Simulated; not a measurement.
**I2 (iodine): RPA@PBE/def2-TZVPP (core potential)**

What is the vertical singlet–triplet gap of I2 (iodine) at RPA@PBE/def2-TZVPP (core potential)? 

Program for the calculation: unnamed code.

20 further runs of the same task are left out: 20 set aside as unsound or not needed.

**What is known from experiment.**

Time-resolved x-ray scattering from vapour at about 373 K and 50 Torr, pumped at 520 nm, gives an I–I separation of $2.3 \pm 0.4$ Å at the start of dissociation, against a known value quoted as 2.666 Å [1]. For the excited B state the same experiment gives an equilibrium separation of $3.7 \pm 0.1$ Å, in line with the range of about 3.6–3.8 Å expected for the vibrational levels involved [1]. This is not the potential minimum, which lies near 3.0 Å. The B-state beat appears at an angular frequency of $11.6 \pm 1.1$ rad/ps [1], or roughly 60 cm$^{-1}$, about half the harmonic wavenumber of that state.

Emission bands from a discharge have a mean spacing of 210 cm$^{-1}$, matching an earlier ground-state vibrational interval [2]. This is an anharmonic spacing, not the harmonic wavenumber; anharmonicity puts even the fundamental about 1 cm$^{-1}$ below the harmonic value.

Two B–X lines, measured against a frequency comb and corrected for pressure and power shifts, have $a_1$ hyperfine components at $576\,280\,542\,700.5$ kHz for P(34) 39-0 and $576\,292\,529\,065.3$ kHz for R(36) 39-0, each known to about 5 kHz [4]. Because they end on $v'=39$, they lie roughly 0.4 eV above the energy between the two potential minima.

Hyperfine fits give the iodine quadrupole coupling as a difference, $\Delta eQq$, B state minus X state:

- R(37) 16-1: $1935.034 \pm 0.002$ MHz [3]
- P(33) 16-1: $1935.059 \pm 0.003$ MHz [3]
- R(101) 17-1: $1933.277 \pm 0.002$ MHz [3]
- P(131) 18-1: $1931.596 \pm 0.003$ MHz [3]
- P(34) 39-0: $1898.753 \pm 0.003$ MHz [4]
- R(36) 39-0: $1898.719 \pm 0.004$ MHz [4]

These belong to different rovibrational levels, so their spread is not experimental scatter. The corresponding difference in the scalar spin–spin constant is $-9.1 \pm 0.2$ kHz for P(34) 39-0 [4].

Sources

[1] "Characterizing dissociative motion in time-resolved x-ray scattering from gas-phase diatomic molecules" (2019, arXiv:1902.01972)
[2] "Description and Analysis of the First Spectrum of Iodine" (1959, doi:10.6028/Jres.063A.001)
[3] "Absolute frequency measurements and hyperfine structures of the molecular iodine transitions at 578 nm" (2016, arXiv:1603.07416)
[4] "Measurement of transition frequencies and hyperfine constants of molecular iodine at 520.2 nm" (2024, arXiv:2409.16522)

This is context; the session makes no direct comparison.

## 1. The system as given

I2: 2 atoms, total charge 0, spin state singlet. SMILES: `II`. Geometry: relaxed at PBE0-D4/def2-TZVP.

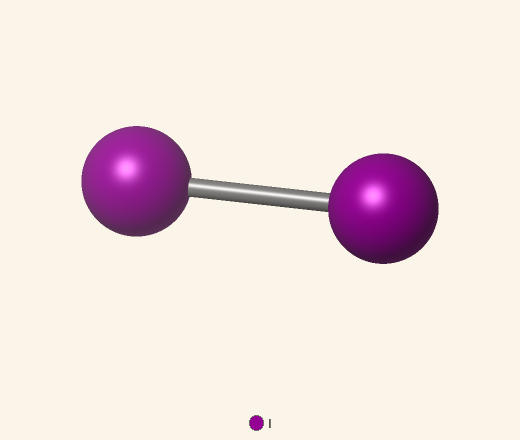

The structure, seen from a chosen angle (iodine purple).

## 2. The energy at RPA@PBE/def2-TZVPP (core potential)

Input file molecule.yaml:

```yaml
crystal:
  periodic: [false, false, false]
  atoms:
    - {symbol: I, position_ang: [0.000000, 0.000000, 0.004660]}
    - {symbol: I, position_ang: [-0.000000, -0.000000, 2.660350]}
basis:
  gaussian: {orbitals: def2-TZVPP}
hamiltonian: {xc: pbe}
accuracy: high
correlation: {method: rpa, frozen_orbitals: {I: 4}}
```

Run with:

```console
$ dft run molecule.yaml --threads 1 --pin off --max-ram 3480MiB --events-out events.jsonl --progress --plain --runs-dir runs
```

Log:

```text
Warning: RAYON_NUM_THREADS=1 ignored (pool sized by the plan → 1); use --threads N
Functional definition: PBE
  name "PBE"
  parameter kappa = 0.804
  parameter beta = 0.06672455060314922
  exchange = pbe_x(kappa = kappa, mu = beta*pi^2/3)
  correlation = pbe_c(beta = beta)
1693 factors; integrals over basis functions are off by at most 2.7e-9 eV
mean field evaluation 1: about -16201.8689 eV, gradient 6.5e0 eV
mean field evaluation 2: about -16201.8704 eV, gradient 6.5e0 eV
mean field evaluation 4: about -16201.9717 eV, gradient 2.3e0 eV
mean field evaluation 8: about -16201.9791 eV, gradient 5.1e-3 eV
mean field evaluation 16: about -16201.9791 eV, gradient 2.7e-7 eV
mean field -16201.97905448 eV, -595.4117481563 hartree, gradient 1.5e-8 eV, S^2 0.000000; 0 other end points of the search recorded, 0 dependent functions left out
8 core orbitals not correlated: weight in the atoms' cores, before any rotation towards them, 1.000 or more for the frozen orbitals, at most 0.000 for the correlated occupied ones
reference -16145.03120784 eV, -593.3189533928 hartree; 17, 17 occupied and 75, 75 virtual orbitals, 1693 factors
Total energy: -16178.18576947 eV, -594.5373610597 hartree
```

Run time: 11 s. Hardware: 1 thread of Arm Neoverse V1, shared host; peak memory 0.38 GiB.

## 3. The triplet

Input file in.yaml:

```yaml
crystal:
  periodic: [false, false, false]
  atoms:
    - symbol: I
      position_ang: [0.000000, 0.000000, 0.004660]
    - symbol: I
      position_ang: [-0.000000, -0.000000, 2.660350]
basis:
  gaussian: {orbitals: def2-TZVPP}
magnetization: {spin_polarized: true, initial_magnetization: 2}
hamiltonian: {xc: {name: PBE}}
correlation: {method: rpa, frozen_orbitals: {I: 4}}
accuracy: high
```

Run with:

```console
$ dft run in.yaml --threads 1 --pin off --max-ram 3480MiB --events-out events.jsonl --progress --plain --runs-dir runs
```

Log, cut to the lines that bear on the results:

```text
Warning: RAYON_NUM_THREADS=1 ignored (pool sized by the plan → 1); use --threads N
[... 2 set-up lines as earlier in the session ...]
[...]
1693 factors; integrals over basis functions are off by at most 2.7e-9 eV
[...]
mean field -16200.29816077 eV, -595.3499764519 hartree, gradient 1.3e-8 eV, S^2 2.002633; 3 other end points of the search recorded, 0 dependent functions left out
8 core orbitals not correlated: weight in the atoms' cores, before any rotation towards them, 1.000 or more for the frozen orbitals, at most 0.000 for the correlated occupied ones
reference -16143.08611911 eV, -593.2474727004 hartree; 18, 16 occupied and 74, 76 virtual orbitals, 1693 factors
Total energy: -16176.38968630 eV, -594.4713562206 hartree
```

It took 23 s on 1 thread of Arm Neoverse V1, shared host; peak memory 0.53 GiB.

## 4. Outcome

At RPA@PBE/def2-TZVPP (core potential), 8 core orbitals frozen:

| quantity | value |
| --- | --- |
| singlet: total energy | -594.53736 Eh |
| singlet: RPA correlation energy (valence) | -1218.4 mEh |
| triplet: total energy | -594.47136 Eh |
| triplet: RPA correlation energy (valence) | -1223.9 mEh |
| triplet: ⟨S²⟩ of the reference determinant | 2.003 |
| vertical energy of the triplet above the singlet | 1.796 eV |

At this shape the triplet lies 1.80 eV (173 kJ/mol) above the singlet.
